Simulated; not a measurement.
# SiH₃ (doublet): SPW92, PBE, r2SCAN, PBE0, B3LYP, BHLYP over vertical spin and charge gaps and displaced geometries, cc-pVDZ, part 2 of 3

Gaussian basis; cc-pVDZ, all electrons in the functionals. Earlier steps stand in the parts before.

## 16. PBE0, charge 0, doublet

in.yaml reads:

```yaml
crystal:
  periodic: [false, false, false]
  atoms:
    - {symbol: Si, position_ang: [0.000090, -0.000062, -0.043737]}
    - {symbol: H, position_ang: [1.415348, 0.014593, 0.409118]}
    - {symbol: H, position_ang: [-0.721058, 1.220018, 0.403029]}
    - {symbol: H, position_ang: [-0.696788, -1.232882, 0.406559]}
basis:
  gaussian: {orbitals: cc-pVDZ}
magnetization: {spin_polarized: true, initial_magnetization: 1}
hamiltonian: {xc: {name: PBE0}}
output: {forces: true, orbitals: {seedname: orbitals}}
```

On the command line:

```bash
$ dft run in.yaml --threads 1 --pin off --events-out ev --progress --plain --max-ram 2393MiB
```

The program printed:

```text
Functional definition: PBE0
  name "PBE0"
  cite "Adamo & Barone, J. Chem. Phys. 110, 6158 (1999) doi:10.1063/1.478522"
  cite "Perdew, Burke & Ernzerhof, Phys. Rev. Lett. 77, 3865 (1996) doi:10.1103/PhysRevLett.77.3865"
  parent pbe
  parameter a = 0.25
  parameter kappa = 0.804
  parameter beta = 0.06672455060314922
  exchange = (1 - a)*pbe_x(kappa = kappa, mu = beta*pi^2/3) + a*exact_x
  correlation = pbe_c(beta = beta)
311 factors; integrals over basis functions are off by at most 1.1e-3 eV
mean field evaluation 1: about -7920.8853 eV, gradient 5.0e0 eV
mean field evaluation 2: about -7921.0954 eV, gradient 1.5e0 eV
mean field evaluation 4: about -7921.1590 eV, gradient 3.6e-1 eV
mean field evaluation 8: about -7921.1605 eV, gradient 1.1e-2 eV
mean field -7921.16049193 eV, -291.0972789229 hartree, gradient 4.2e-5 eV, S^2 0.752547; 0 other end points of the search recorded, 0 dependent functions left out
the calculation of the forces begins
reference -7921.16051390 eV, -291.0972797303 hartree; 9, 8 occupied and 24, 25 virtual orbitals, 311 factors
Total energy: -7921.16051390 eV, -291.0972797303 hartree
Atom 0 at     0.000090    -0.000062    -0.043737 Å, force     0.000343    -0.000252    -0.177419 eV/Å
Atom 1 at     1.415348     0.014593     0.409118 Å, force     0.219466     0.002257     0.059591 eV/Å
Atom 2 at    -0.721058     1.220018     0.403029 Å, force    -0.111786     0.189131     0.058641 eV/Å
Atom 3 at    -0.696788    -1.232882     0.406559 Å, force    -0.108023    -0.191136     0.059188 eV/Å
Dipole moment:     0.000018    -0.000012    -0.008471 e Å
```

Wall time 0.84 s (1 thread of Arm Neoverse V1, shared host).

From the report: ⟨S²⟩ of the determinant 0.753 (pure doublet: 0.75).

## 17. PBE0, charge 0, quartet

Edit in.yaml of step 16 so:

```diff
@@ -9,3 +9,3 @@
   gaussian: {orbitals: cc-pVDZ}
-magnetization: {spin_polarized: true, initial_magnetization: 1}
+magnetization: {spin_polarized: true, initial_magnetization: 3}
 hamiltonian: {xc: {name: PBE0}}
```

Launched as before.

The program printed:

```text
Functional definition: PBE0
  name "PBE0"
  cite "Adamo & Barone, J. Chem. Phys. 110, 6158 (1999) doi:10.1063/1.478522"
  cite "Perdew, Burke & Ernzerhof, Phys. Rev. Lett. 77, 3865 (1996) doi:10.1103/PhysRevLett.77.3865"
  parent pbe
  parameter a = 0.25
  parameter kappa = 0.804
  parameter beta = 0.06672455060314922
  exchange = (1 - a)*pbe_x(kappa = kappa, mu = beta*pi^2/3) + a*exact_x
  correlation = pbe_c(beta = beta)
311 factors; integrals over basis functions are off by at most 1.1e-3 eV
mean field evaluation 1: about -7911.5378 eV, gradient 7.4e0 eV
mean field evaluation 2: about -7912.0515 eV, gradient 5.1e0 eV
mean field evaluation 4: about -7912.3265 eV, gradient 8.4e-1 eV
mean field evaluation 8: about -7912.4917 eV, gradient 5.7e-1 eV
mean field evaluation 16: about -7912.5465 eV, gradient 2.9e-2 eV
mean field evaluation 32: about -7912.6702 eV, gradient 1.9e-5 eV
mean field evaluation 64: about -7912.6504 eV, gradient 1.1e0 eV
a density is far from that of the atoms, so the factors are made again for it
330 factors; integrals over basis functions are off by at most 1.1e-3 eV
mean field -7912.67020659 eV, -290.7852666916 hartree, gradient 2.2e-6 eV, S^2 3.752631; 0 other end points of the search recorded, 0 dependent functions left out
the calculation of the forces begins
reference -7912.67022956 eV, -290.7852675357 hartree; 10, 7 occupied and 23, 26 virtual orbitals, 330 factors
WARN: the results are in doubt because the forces break the atoms' symmetry
Total energy: -7912.67022956 eV, -290.7852675357 hartree
Atom 0 at     0.000090    -0.000062    -0.043737 Å, force     3.832020     6.777678    -2.889311 eV/Å
Atom 1 at     1.415348     0.014593     0.409118 Å, force     0.562900    -0.488630     0.139764 eV/Å
Atom 2 at    -0.721058     1.220018     0.403029 Å, force    -0.709695     0.229843     0.136012 eV/Å
Atom 3 at    -0.696788    -1.232882     0.406559 Å, force    -3.685225    -6.518891     2.613535 eV/Å
Dipole moment:    -0.111793    -0.197582     0.121486 e Å
In doubt: the forces break the atoms' symmetry
```

Run time: 3.4 s. Hardware: 1 thread of Arm Neoverse V1, shared host.

From the report: ⟨S²⟩ of the determinant 3.753 (pure quartet: 3.75). Mind the lines of doubt at the end of the log.

From charge 0, doublet: +819.2 kJ/mol.

## 18. PBE0, charge 1, singlet

Edit in.yaml of step 17 so:

```diff
@@ -9,3 +9,3 @@
   gaussian: {orbitals: cc-pVDZ}
-magnetization: {spin_polarized: true, initial_magnetization: 3}
+total_charge: 1
 hamiltonian: {xc: {name: PBE0}}
```

Same command.

The program printed, shortened:

```text
Functional definition: PBE0
  name "PBE0"
  cite "Adamo & Barone, J. Chem. Phys. 110, 6158 (1999) doi:10.1063/1.478522"
  cite "Perdew, Burke & Ernzerhof, Phys. Rev. Lett. 77, 3865 (1996) doi:10.1103/PhysRevLett.77.3865"
  parent pbe
[...]
311 factors; integrals over basis functions are off by at most 1.1e-3 eV
[...]
Total energy: -7912.22703336 eV, -290.7689803758 hartree
Atom 0 at     0.000090    -0.000062    -0.043737 Å, force    -0.006142     0.004251     2.996363 eV/Å
Atom 1 at     1.415348     0.014593     0.409118 Å, force     0.448516     0.003002    -0.997879 eV/Å
Atom 2 at    -0.721058     1.220018     0.403029 Å, force    -0.225012     0.383008    -0.999798 eV/Å
Atom 3 at    -0.696788    -1.232882     0.406559 Å, force    -0.217361    -0.390261    -0.998685 eV/Å
Dipole moment:     0.000442    -0.000305    -0.214776 e Å
```

Run time: 0.45 s. Hardware: 1 thread of Arm Neoverse V1, shared host.

From charge 0, doublet: +861.9 kJ/mol.

## 19. PBE0, charge 1, triplet

Edit in.yaml of step 18 so:

```diff
@@ -10,2 +10,3 @@
 total_charge: 1
+magnetization: {spin_polarized: true, initial_magnetization: 2}
 hamiltonian: {xc: {name: PBE0}}
```

Launched as before.

The program printed, shortened:

```text
Functional definition: PBE0
  name "PBE0"
  cite "Adamo & Barone, J. Chem. Phys. 110, 6158 (1999) doi:10.1063/1.478522"
  cite "Perdew, Burke & Ernzerhof, Phys. Rev. Lett. 77, 3865 (1996) doi:10.1103/PhysRevLett.77.3865"
  parent pbe
[...]
311 factors; integrals over basis functions are off by at most 1.1e-3 eV
[...]
mean field -7908.59645460 eV, -290.6355590675 hartree, gradient 5.0e-6 eV, S^2 2.005556; 5 other end points of the search recorded, 0 dependent functions left out
[...]
WARN: the results are in doubt because the forces break the atoms' symmetry
[...]
Total energy: -7908.59647709 eV, -290.6355598937 hartree
Atom 0 at     0.000090    -0.000062    -0.043737 Å, force     1.790110     3.158993    -2.681641 eV/Å
Atom 1 at     1.415348     0.014593     0.409118 Å, force     0.680244    -0.995119     0.511797 eV/Å
Atom 2 at    -0.721058     1.220018     0.403029 Å, force    -1.205732     0.068991     0.506443 eV/Å
Atom 3 at    -0.696788    -1.232882     0.406559 Å, force    -1.264622    -2.232864     1.663401 eV/Å
Dipole moment:    -0.111115    -0.196109     0.161250 e Å
In doubt: the forces break the atoms' symmetry
```

Run time: 2.1 s. Hardware: 1 thread of Arm Neoverse V1, shared host.

From the report: ⟨S²⟩ of the determinant 2.006 (pure triplet: 2.00). Mind the lines of doubt at the end of the log.

From charge 0, doublet: +1212.2 kJ/mol.

Orbitals, density, ELF and potential are computed afterwards from the orbital file.

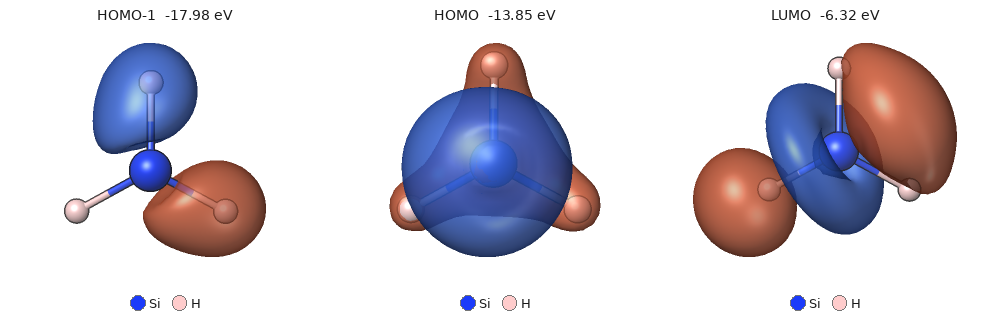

PBE0/cc-pVDZ orbitals (alpha spin) near the gap, drawn at the value that encloses 70 % of each; the two colours are the two signs.

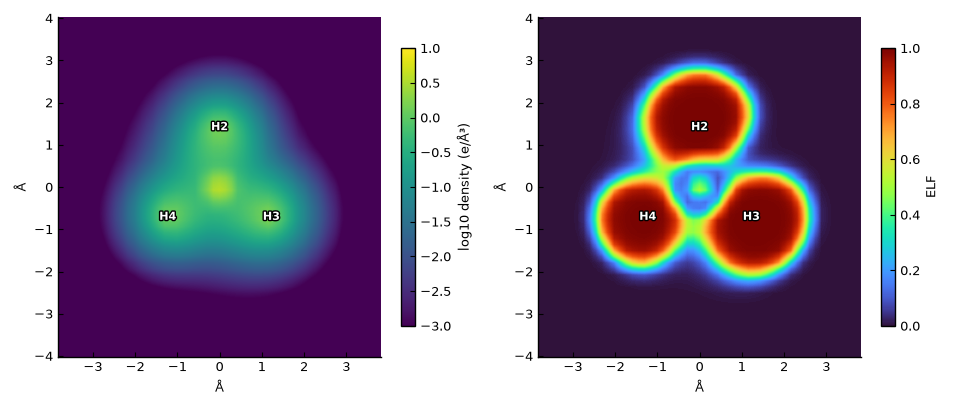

Density (left) and ELF (right) in a plane through or near 3 of the atoms.

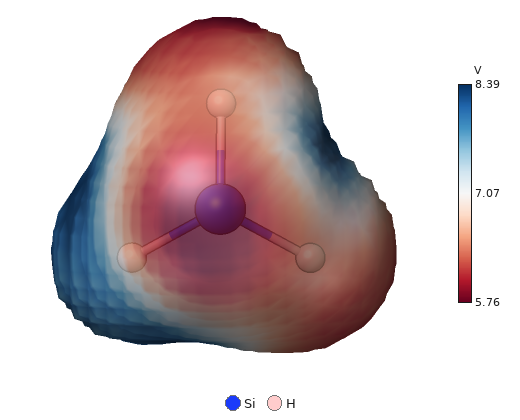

The potential that a unit positive charge feels on the 0.002 e/bohr³ surface, from 5.76 V near Si1 to 8.39 V near H4.

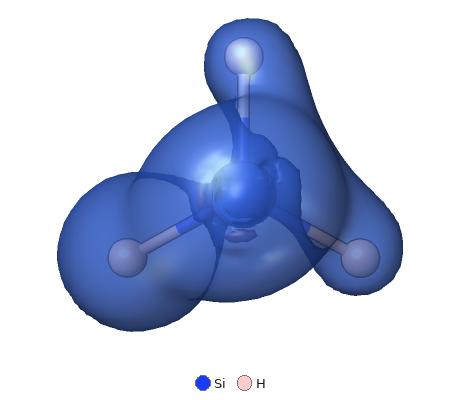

Spin density at ±0.06 e/Å³ (alpha excess blue, beta excess red).

## 20. PBE0, displaced geometry v1

in.yaml reads:

```yaml
crystal:
  periodic: [false, false, false]
  atoms:
    - {symbol: Si, position_ang: [0.000393, -0.000301, -0.040857]}
    - {symbol: H, position_ang: [1.414817, -0.001789, 0.400844]}
    - {symbol: H, position_ang: [-0.673625, 1.262946, 0.352142]}
    - {symbol: H, position_ang: [-0.752131, -1.252768, 0.385475]}
basis:
  gaussian: {orbitals: cc-pVDZ}
magnetization: {spin_polarized: true, initial_magnetization: 1}
hamiltonian: {xc: {name: PBE0}}
output: {forces: true, orbitals: {seedname: orbitals}}
```

Same command.

The program printed:

```text
Functional definition: PBE0
  name "PBE0"
  cite "Adamo & Barone, J. Chem. Phys. 110, 6158 (1999) doi:10.1063/1.478522"
  cite "Perdew, Burke & Ernzerhof, Phys. Rev. Lett. 77, 3865 (1996) doi:10.1103/PhysRevLett.77.3865"
  parent pbe
  parameter a = 0.25
  parameter kappa = 0.804
  parameter beta = 0.06672455060314922
  exchange = (1 - a)*pbe_x(kappa = kappa, mu = beta*pi^2/3) + a*exact_x
  correlation = pbe_c(beta = beta)
311 factors; integrals over basis functions are off by at most 1.1e-3 eV
mean field evaluation 1: about -7920.8953 eV, gradient 4.8e0 eV
mean field evaluation 2: about -7921.0905 eV, gradient 1.3e0 eV
mean field evaluation 4: about -7921.1495 eV, gradient 3.5e-1 eV
mean field evaluation 8: about -7921.1509 eV, gradient 1.1e-2 eV
mean field -7921.15091172 eV, -291.0969268567 hartree, gradient 2.2e-5 eV, S^2 0.752716; 0 other end points of the search recorded, 0 dependent functions left out
the calculation of the forces begins
reference -7921.15093379 eV, -291.0969276677 hartree; 9, 8 occupied and 24, 25 virtual orbitals, 311 factors
Total energy: -7921.15093379 eV, -291.0969276677 hartree
Atom 0 at     0.000393    -0.000301    -0.040857 Å, force    -0.291336    -0.462384    -0.192833 eV/Å
Atom 1 at     1.414817    -0.001789     0.400844 Å, force     0.263469    -0.061525     0.124825 eV/Å
Atom 2 at    -0.673625     1.262946     0.352142 Å, force    -0.172832     0.142468     0.110027 eV/Å
Atom 3 at    -0.752131    -1.252768     0.385475 Å, force     0.200700     0.381441    -0.042020 eV/Å
Dipole moment:    -0.000258     0.002879     0.003134 e Å
```

It took 0.84 s on 1 thread of Arm Neoverse V1, shared host.

From the report: ⟨S²⟩ of the determinant 0.753 (pure doublet: 0.75).

From charge 0, doublet: +0.9 kJ/mol.

## 21. PBE0, displaced geometry v2

in.yaml reads:

```yaml
crystal:
  periodic: [false, false, false]
  atoms:
    - {symbol: Si, position_ang: [0.008458, 0.003016, -0.044924]}
    - {symbol: H, position_ang: [1.258842, 0.026045, 0.419525]}
    - {symbol: H, position_ang: [-0.800944, 1.199046, 0.405255]}
    - {symbol: H, position_ang: [-0.693565, -1.309124, 0.426999]}
basis:
  gaussian: {orbitals: cc-pVDZ}
magnetization: {spin_polarized: true, initial_magnetization: 1}
hamiltonian: {xc: {name: PBE0}}
output: {orbitals: {seedname: orbitals}}
```

Same command.

The program printed, shortened:

```text
Functional definition: PBE0
  name "PBE0"
  cite "Adamo & Barone, J. Chem. Phys. 110, 6158 (1999) doi:10.1063/1.478522"
  cite "Perdew, Burke & Ernzerhof, Phys. Rev. Lett. 77, 3865 (1996) doi:10.1103/PhysRevLett.77.3865"
  parent pbe
[...]
312 factors; integrals over basis functions are off by at most 1.1e-3 eV
[...]
mean field -7920.82578600 eV, -291.0849787071 hartree, gradient 4.6e-6 eV, S^2 0.752496; 0 other end points of the search recorded, 0 dependent functions left out
reference -7920.82580903 eV, -291.0849795531 hartree; 9, 8 occupied and 24, 25 virtual orbitals, 312 factors
Total energy: -7920.82580903 eV, -291.0849795531 hartree
```

It took 0.72 s on 1 thread of Arm Neoverse V1, shared host.

From the report: ⟨S²⟩ of the determinant 0.752 (pure doublet: 0.75).

From charge 0, doublet: +32.3 kJ/mol.

## 22. B3LYP, charge 0, doublet

in.yaml reads:

```yaml
crystal:
  periodic: [false, false, false]
  atoms:
    - {symbol: Si, position_ang: [0.000090, -0.000062, -0.043737]}
    - {symbol: H, position_ang: [1.415348, 0.014593, 0.409118]}
    - {symbol: H, position_ang: [-0.721058, 1.220018, 0.403029]}
    - {symbol: H, position_ang: [-0.696788, -1.232882, 0.406559]}
basis:
  gaussian: {orbitals: cc-pVDZ}
magnetization: {spin_polarized: true, initial_magnetization: 1}
hamiltonian: {xc: {name: B3LYP}}
```

Same command.

The program printed, shortened:

```text
Functional definition: B3LYP
  name "B3LYP"
  cite "Stephens, Devlin, Chabalowski & Frisch, J. Phys. Chem. 98, 11623 (1994) doi:10.1021/j100096a001"
  cite "Becke, Phys. Rev. A 38, 3098 (1988) doi:10.1103/PhysRevA.38.3098"
  cite "Lee, Yang & Parr, Phys. Rev. B 37, 785 (1988) doi:10.1103/PhysRevB.37.785"
  cite "Vosko, Wilk & Nusair, Can. J. Phys. 58, 1200 (1980) doi:10.1139/p80-159"
[...]
311 factors; integrals over basis functions are off by at most 1.1e-3 eV
[...]
mean field -7925.25799101 eV, -291.2478592368 hartree, gradient 2.8e-5 eV, S^2 0.751616; 0 other end points of the search recorded, 0 dependent functions left out
reference -7925.25818545 eV, -291.2478663822 hartree; 9, 8 occupied and 24, 25 virtual orbitals, 311 factors
Total energy: -7925.25818545 eV, -291.2478663822 hartree
```

Wall time 0.75 s (1 thread of Arm Neoverse V1, shared host).

From the report: ⟨S²⟩ of the determinant 0.752 (pure doublet: 0.75).

## 23. B3LYP, charge 0, quartet

Edit in.yaml of step 22 so:

```diff
@@ -9,3 +9,3 @@
   gaussian: {orbitals: cc-pVDZ}
-magnetization: {spin_polarized: true, initial_magnetization: 1}
+magnetization: {spin_polarized: true, initial_magnetization: 3}
 hamiltonian: {xc: {name: B3LYP}}
```

Launched as before.

The program printed, shortened:

```text
Functional definition: B3LYP
  name "B3LYP"
  cite "Stephens, Devlin, Chabalowski & Frisch, J. Phys. Chem. 98, 11623 (1994) doi:10.1021/j100096a001"
  cite "Becke, Phys. Rev. A 38, 3098 (1988) doi:10.1103/PhysRevA.38.3098"
  cite "Lee, Yang & Parr, Phys. Rev. B 37, 785 (1988) doi:10.1103/PhysRevB.37.785"
  cite "Vosko, Wilk & Nusair, Can. J. Phys. 58, 1200 (1980) doi:10.1139/p80-159"
[...]
311 factors; integrals over basis functions are off by at most 1.1e-3 eV
[...]
a density is far from that of the atoms, so the factors are made again for it
335 factors; integrals over basis functions are off by at most 1.1e-3 eV
mean field -7916.61363353 eV, -290.9301849587 hartree, gradient 5.2e-6 eV, S^2 3.752508; 0 other end points of the search recorded, 0 dependent functions left out
reference -7916.61382440 eV, -290.9301919732 hartree; 10, 7 occupied and 23, 26 virtual orbitals, 335 factors
Total energy: -7916.61382440 eV, -290.9301919732 hartree
```

It took 4.4 s on 1 thread of Arm Neoverse V1, shared host.

From the report: ⟨S²⟩ of the determinant 3.753 (pure quartet: 3.75).

From charge 0, doublet: +834.1 kJ/mol.

## 24. B3LYP, charge 1, singlet

Edit in.yaml of step 23 so:

```diff
@@ -9,3 +9,3 @@
   gaussian: {orbitals: cc-pVDZ}
-magnetization: {spin_polarized: true, initial_magnetization: 3}
+total_charge: 1
 hamiltonian: {xc: {name: B3LYP}}
```

Same command.

The program printed, shortened:

```text
Functional definition: B3LYP
  name "B3LYP"
  cite "Stephens, Devlin, Chabalowski & Frisch, J. Phys. Chem. 98, 11623 (1994) doi:10.1021/j100096a001"
  cite "Becke, Phys. Rev. A 38, 3098 (1988) doi:10.1103/PhysRevA.38.3098"
  cite "Lee, Yang & Parr, Phys. Rev. B 37, 785 (1988) doi:10.1103/PhysRevB.37.785"
  cite "Vosko, Wilk & Nusair, Can. J. Phys. 58, 1200 (1980) doi:10.1139/p80-159"
[...]
311 factors; integrals over basis functions are off by at most 1.1e-3 eV
[...]
mean field -7916.37584059 eV, -290.9214462295 hartree, gradient 1.3e-5 eV, S^2 0.000000; 0 other end points of the search recorded, 0 dependent functions left out
reference -7916.37602099 eV, -290.9214528591 hartree; 8, 8 occupied and 25, 25 virtual orbitals, 311 factors
Total energy: -7916.37602099 eV, -290.9214528591 hartree
```

Run time: 0.39 s. Hardware: 1 thread of Arm Neoverse V1, shared host.

From charge 0, doublet: +857.0 kJ/mol.

## 25. B3LYP, charge 1, triplet

Edit in.yaml of step 24 so:

```diff
@@ -10,2 +10,3 @@
 total_charge: 1
+magnetization: {spin_polarized: true, initial_magnetization: 2}
 hamiltonian: {xc: {name: B3LYP}}
```

The command is unchanged.

The program printed, shortened:

```text
Functional definition: B3LYP
  name "B3LYP"
  cite "Stephens, Devlin, Chabalowski & Frisch, J. Phys. Chem. 98, 11623 (1994) doi:10.1021/j100096a001"
  cite "Becke, Phys. Rev. A 38, 3098 (1988) doi:10.1103/PhysRevA.38.3098"
  cite "Lee, Yang & Parr, Phys. Rev. B 37, 785 (1988) doi:10.1103/PhysRevB.37.785"
  cite "Vosko, Wilk & Nusair, Can. J. Phys. 58, 1200 (1980) doi:10.1139/p80-159"
[...]
311 factors; integrals over basis functions are off by at most 1.1e-3 eV
[...]
mean field -7912.64152638 eV, -290.7842127135 hartree, gradient 3.5e-6 eV, S^2 2.005090; 7 other end points of the search recorded, 0 dependent functions left out
reference -7912.64171000 eV, -290.7842194613 hartree; 9, 7 occupied and 24, 26 virtual orbitals, 311 factors
Total energy: -7912.64171000 eV, -290.7842194613 hartree
```

Run time: 2.8 s. Hardware: 1 thread of Arm Neoverse V1, shared host.

From the report: ⟨S²⟩ of the determinant 2.005 (pure triplet: 2.00).

From charge 0, doublet: +1217.3 kJ/mol.

## 26. B3LYP, displaced geometry v1

in.yaml reads:

```yaml
crystal:
  periodic: [false, false, false]
  atoms:
    - {symbol: Si, position_ang: [0.000393, -0.000301, -0.040857]}
    - {symbol: H, position_ang: [1.414817, -0.001789, 0.400844]}
    - {symbol: H, position_ang: [-0.673625, 1.262946, 0.352142]}
    - {symbol: H, position_ang: [-0.752131, -1.252768, 0.385475]}
basis:
  gaussian: {orbitals: cc-pVDZ}
magnetization: {spin_polarized: true, initial_magnetization: 1}
hamiltonian: {xc: {name: B3LYP}}
```

Same command.

The program printed, shortened:

```text
Functional definition: B3LYP
  name "B3LYP"
  cite "Stephens, Devlin, Chabalowski & Frisch, J. Phys. Chem. 98, 11623 (1994) doi:10.1021/j100096a001"
  cite "Becke, Phys. Rev. A 38, 3098 (1988) doi:10.1103/PhysRevA.38.3098"
  cite "Lee, Yang & Parr, Phys. Rev. B 37, 785 (1988) doi:10.1103/PhysRevB.37.785"
  cite "Vosko, Wilk & Nusair, Can. J. Phys. 58, 1200 (1980) doi:10.1139/p80-159"
[...]
311 factors; integrals over basis functions are off by at most 1.1e-3 eV
[...]
mean field -7925.24641966 eV, -291.2474339975 hartree, gradient 8.5e-5 eV, S^2 0.751721; 0 other end points of the search recorded, 0 dependent functions left out
reference -7925.24661450 eV, -291.2474411577 hartree; 9, 8 occupied and 24, 25 virtual orbitals, 311 factors
Total energy: -7925.24661450 eV, -291.2474411577 hartree
```

It took 0.72 s on 1 thread of Arm Neoverse V1, shared host.

From the report: ⟨S²⟩ of the determinant 0.752 (pure doublet: 0.75).

From charge 0, doublet: +1.1 kJ/mol.

## 27. B3LYP, displaced geometry v2

in.yaml reads:

```yaml
crystal:
  periodic: [false, false, false]
  atoms:
    - {symbol: Si, position_ang: [0.008458, 0.003016, -0.044924]}
    - {symbol: H, position_ang: [1.258842, 0.026045, 0.419525]}
    - {symbol: H, position_ang: [-0.800944, 1.199046, 0.405255]}
    - {symbol: H, position_ang: [-0.693565, -1.309124, 0.426999]}
basis:
  gaussian: {orbitals: cc-pVDZ}
magnetization: {spin_polarized: true, initial_magnetization: 1}
hamiltonian: {xc: {name: B3LYP}}
```

Launched as before.

The program printed, shortened:

```text
Functional definition: B3LYP
  name "B3LYP"
  cite "Stephens, Devlin, Chabalowski & Frisch, J. Phys. Chem. 98, 11623 (1994) doi:10.1021/j100096a001"
  cite "Becke, Phys. Rev. A 38, 3098 (1988) doi:10.1103/PhysRevA.38.3098"
  cite "Lee, Yang & Parr, Phys. Rev. B 37, 785 (1988) doi:10.1103/PhysRevB.37.785"
  cite "Vosko, Wilk & Nusair, Can. J. Phys. 58, 1200 (1980) doi:10.1139/p80-159"
[...]
312 factors; integrals over basis functions are off by at most 1.1e-3 eV
[...]
mean field -7924.93272175 eV, -291.2359058119 hartree, gradient 2.2e-5 eV, S^2 0.751579; 0 other end points of the search recorded, 0 dependent functions left out
reference -7924.93292303 eV, -291.2359132089 hartree; 9, 8 occupied and 24, 25 virtual orbitals, 312 factors
Total energy: -7924.93292303 eV, -291.2359132089 hartree
```

Run time: 0.75 s. Hardware: 1 thread of Arm Neoverse V1, shared host.

From the report: ⟨S²⟩ of the determinant 0.752 (pure doublet: 0.75).

From charge 0, doublet: +31.4 kJ/mol.

## 28. BHLYP, charge 0, doublet

in.yaml reads:

```yaml
crystal:
  periodic: [false, false, false]
  atoms:
    - {symbol: Si, position_ang: [0.000090, -0.000062, -0.043737]}
    - {symbol: H, position_ang: [1.415348, 0.014593, 0.409118]}
    - {symbol: H, position_ang: [-0.721058, 1.220018, 0.403029]}
    - {symbol: H, position_ang: [-0.696788, -1.232882, 0.406559]}
basis:
  gaussian: {orbitals: cc-pVDZ}
magnetization: {spin_polarized: true, initial_magnetization: 1}
hamiltonian: {xc: {name: BHLYP}}
```

The command is unchanged.

The program printed, shortened:

```text
Functional definition: BHLYP
  name "BHLYP"
  cite "Becke, J. Chem. Phys. 98, 1372 (1993) doi:10.1063/1.464304"
  cite "Becke, Phys. Rev. A 38, 3098 (1988) doi:10.1103/PhysRevA.38.3098"
  cite "Lee, Yang & Parr, Phys. Rev. B 37, 785 (1988) doi:10.1103/PhysRevB.37.785"
[...]
311 factors; integrals over basis functions are off by at most 1.1e-3 eV
[...]
mean field -7924.57350440 eV, -291.2227048178 hartree, gradient 5.1e-5 eV, S^2 0.751835; 0 other end points of the search recorded, 0 dependent functions left out
reference -7924.57363703 eV, -291.2227096919 hartree; 9, 8 occupied and 24, 25 virtual orbitals, 311 factors
Total energy: -7924.57363703 eV, -291.2227096919 hartree
```

Run time: 0.57 s. Hardware: 1 thread of Arm Neoverse V1, shared host.

From the report: ⟨S²⟩ of the determinant 0.752 (pure doublet: 0.75).

[end of part 2 of 3]
